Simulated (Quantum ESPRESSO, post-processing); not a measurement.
# Si (diamond type): gap and tunnelling decay against the lattice constant, part 2 of 2

How does squeezing or stretching Si (diamond type) change its quality as a tunnel barrier?

Quantum ESPRESSO 7.5; plane-wave DFT, PBE, GBRV ultrasoft pseudopotentials.

So far. Step 6 (SCF with pw.x, a = 5.306 Å): The run needed 7 iterations to bring the estimated error under 1e-09 Ry.

### 17. Complex band structure, a = 5.716 Å

a7.cbs.in reads:

```
&inputcond
  outdir = './out'
  prefixl = 'a7.scf'
  band_file = 'a7.cbs'
  ikind = 0
  ewind = 4.0
  epsproj = 1e-05
  nz1 = 7
  energy0 = 3.5
  denergy = -0.1
/
3
  0.00000000 0.00000000 1.00000000
  0.50000000 0.00000000 1.00000000
  0.50000000 0.50000000 1.00000000
46
```

Launch:

```bash
> OMP_NUM_THREADS=1 mpirun -n 4 pwcond.x -in a7.cbs.in > a7.cbs.out
```

Elapsed: 1.7 min, on 4 MPI ranks of Intel Xeon Platinum 8488C (Sapphire Rapids), shared host; peak memory 0.3 GiB; 6.8 min of CPU time.

Read from the output:

- peak of the smallest κ at the zone centre: 0.103 Å⁻¹

### 18. SCF with pw.x, a = 5.798 Å

a8.scf.in reads:

```
&control
  prefix = 'a8.scf'
  outdir = './out'
  pseudo_dir = './pseudo'
  calculation = 'scf'
  tprnfor = .true.
/
&system
  ibrav = 0
  nat = 4
  ntyp = 1
  ecutwfc = 40
  ecutrho = 200
  occupations = 'fixed'
  nbnd = 12
/
&electrons
  conv_thr = 1e-09
  mixing_beta = 0.6
  electron_maxstep = 120
/
ATOMIC_SPECIES
  Si  28.0850  si_pbe_v1.uspp.F.UPF
CELL_PARAMETERS angstrom
  4.09980511731960 0.00000000000000 0.00000000000000
  0.00000000000000 4.09980511731960 0.00000000000000
  0.00000000000000 0.00000000000000 5.79800000000000
ATOMIC_POSITIONS crystal
  Si  0.000000000000 0.000000000000 0.000000000000
  Si  0.500000000000 0.000000000000 0.250000000000
  Si  0.500000000000 0.500000000000 0.500000000000
  Si  0.000000000000 0.500000000000 0.750000000000
K_POINTS automatic
  6 6 6 0 0 0
```

Launch:

```bash
> OMP_NUM_THREADS=1 mpirun -n 4 pw.x -nk 4 -in a8.scf.in > a8.scf.out
```

Run time: 5.2 s. Hardware: 4 MPI ranks; peak memory 0.37 GiB; 20 s of CPU time.

Read from the output:

- free energy: -521.6574 eV
- valence top, on the run's zero: 4.320 eV
- conduction bottom, on the run's zero: 5.187 eV
- gap by band count: 0.8673 eV

### 19. Complex band structure, a = 5.798 Å

a8.cbs.in, as its differences from the input of step 17:

```diff
@@ -2,4 +2,4 @@
   outdir = './out'
-  prefixl = 'a7.scf'
-  band_file = 'a7.cbs'
+  prefixl = 'a8.scf'
+  band_file = 'a8.cbs'
   ikind = 0
```

Launch:

```bash
> OMP_NUM_THREADS=1 mpirun -n 4 pwcond.x -in a8.cbs.in > a8.cbs.out
```

Wall time 1.7 min (4 MPI ranks); peak memory 0.3 GiB.

This step gave:

```
peak of the smallest κ at the zone centre : 0.08 Å⁻¹
energy of the peak at the zone centre     : 0.6 eV
```

K across = (0, 0) in the cell's reciprocal vectors; values within 0.0025 1/Å of each other count once, columns are sorted by size at each energy, a dash where no further value was kept. The Im kz of the slowest decaying states by energy, zero at the highest filled level of the SCF mesh:

| energy (eV) | decay 1 (Å⁻¹) | decay 2 (Å⁻¹) | decay 3 (Å⁻¹) |
| --- | --- | --- | --- |
| -1.000 | 0.674 | 1.54 | 1.59 |
| -0.500 | 0.58 | 1.49 | 1.54 |
| 0.000 | 0.005 | 0.464 | 1.45 |
| 0.500 | 0.078 | 0.173 | 0.304 |
| 1.000 | 0.065 | 0.204 | 1.35 |
| 1.500 | 0.198 | 1.30 | 1.37 |
| 2.000 | 0.155 | 1.24 | 1.32 |
| 2.500 | 0.071 | 1.19 | 1.27 |
| 3.000 | 0.235 | 1.13 | 1.22 |
| 3.500 | 0.104 | 0.293 | 1.06 |

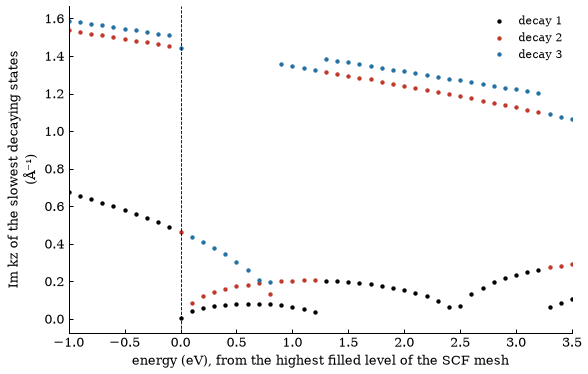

Im kz of the slowest decaying states against energy.

### 20. The series side by side

Energy, gap and decay by lattice constant:

| a (Å) | energy over the lowest (eV a cell) | gap on the mesh (eV) | slowest κ at mid-gap (1/Å) | at k across | peak of κ at the zone centre (1/Å) |
| --- | --- | --- | --- | --- | --- |
| 5.142 | 0.885 | 0.24 | 0.079 | the zone centre | 0.090 |
| 5.224 | 0.472 | 0.35 | 0.096 | the zone centre | 0.104 |
| 5.306 | 0.198 | 0.44 | 0.104 | the zone centre | 0.120 |
| 5.388 | 0.046 | 0.53 | 0.107 | the zone centre | 0.129 |
| 5.470 | 0.000 | 0.62 | 0.107 | the zone centre | 0.132 |
| 5.552 | 0.045 | 0.69 | 0.104 | the zone centre | 0.129 |
| 5.634 | 0.170 | 0.76 | 0.099 | the zone centre | 0.118 |
| 5.716 | 0.360 | 0.81 | 0.089 | the zone centre | 0.103 |
| 5.798 | 0.608 | 0.87 | 0.075 | the zone centre | 0.080 |

### 21. A check by hand

Through 10 Å of barrier T ∝ exp(−2κd) is exp(−20 × 0.079) = 0.21 at a = 5.142 Å and exp(−20 × 0.075) = 0.22 at 5.798 Å, interfaces aside.

### 22. Outcome

```yaml
lattice_constant_of_least_energy: 5.468 Å
at_a_5p142_a_gap_slowest_decay_at_mid_gap: 0.24 eV, 0.079 1/Å
at_a_5p224_a_gap_slowest_decay_at_mid_gap: 0.35 eV, 0.096 1/Å
at_a_5p306_a_gap_slowest_decay_at_mid_gap: 0.44 eV, 0.104 1/Å
at_a_5p388_a_gap_slowest_decay_at_mid_gap: 0.53 eV, 0.107 1/Å
at_a_5p470_a_gap_slowest_decay_at_mid_gap: 0.62 eV, 0.107 1/Å
at_a_5p552_a_gap_slowest_decay_at_mid_gap: 0.69 eV, 0.104 1/Å
at_a_5p634_a_gap_slowest_decay_at_mid_gap: 0.76 eV, 0.099 1/Å
at_a_5p716_a_gap_slowest_decay_at_mid_gap: 0.81 eV, 0.089 1/Å
at_a_5p798_a_gap_slowest_decay_at_mid_gap: 0.87 eV, 0.075 1/Å
```

At a = 5.470 Å, the point nearest the energy minimum, the gap is 0.62 eV and the slowest state decays with κ = 0.107 1/Å at mid-gap (PBE, GBRV ultrasoft). A third-order Birch-Murnaghan fit puts the least energy at a = 5.468 Å. As the lattice grows from 5.14 to 5.80 Å the gap rises (0.24 to 0.87 eV) and the slowest decay at mid-gap changes direction (0.079 to 0.075 1/Å). Of the three points across the current, the slowest decay belongs to the zone centre throughout. In a two-band model κ at mid-gap is 0.5123 √(m* E_g/4) with m* in electron masses; the values here ask for m* of 0.10 to 0.41, while κ/E_g runs from 0.087 to 0.329 1/(Å eV). κ at mid-gap is interpolated between grid points. Where the gap is indirect this mass is a fitting number, not a band mass. The strain is hydrostatic. Only three points across the current were solved, and the gap is that of the SCF mesh. A semilocal gap is too small, and so are decay constants deep inside it.

Calculation against experiment:

| quantity | measured | PBE GBRV ultrasoft, Quantum ESPRESSO |
| --- | --- | --- |
| band gap (gap on the k-mesh) (eV) | 1.12 | 0.62 (-0.50 eV) |

Measured values from pmc:6179974 (2018).

Verdict: The band gap is off by -0.50 eV. Local and semilocal functionals usually give gaps below the measured ones. The computed gap is read on a k-mesh, which can miss the band edges. An optical gap can lie under the band gap by the exciton's binding. Zero-point and thermal motion shift the measured gap.

[Logs are printed without paths, hosts, clocks, repeated set-up lines and the standing remarks that a program may print on its own settings, such as how far it seeks lower states.]

[Hosts, paths, dates, database ids (printed as entryN), source tags and the programs' standing remarks are cut or masked in the printed files.]

[Maps of the electrostatic potential energy from the unnamed code leave out the sawtooth potential of an applied field or a dipole correction, so their vacuum need not be flat; planar profiles and work functions include it.]
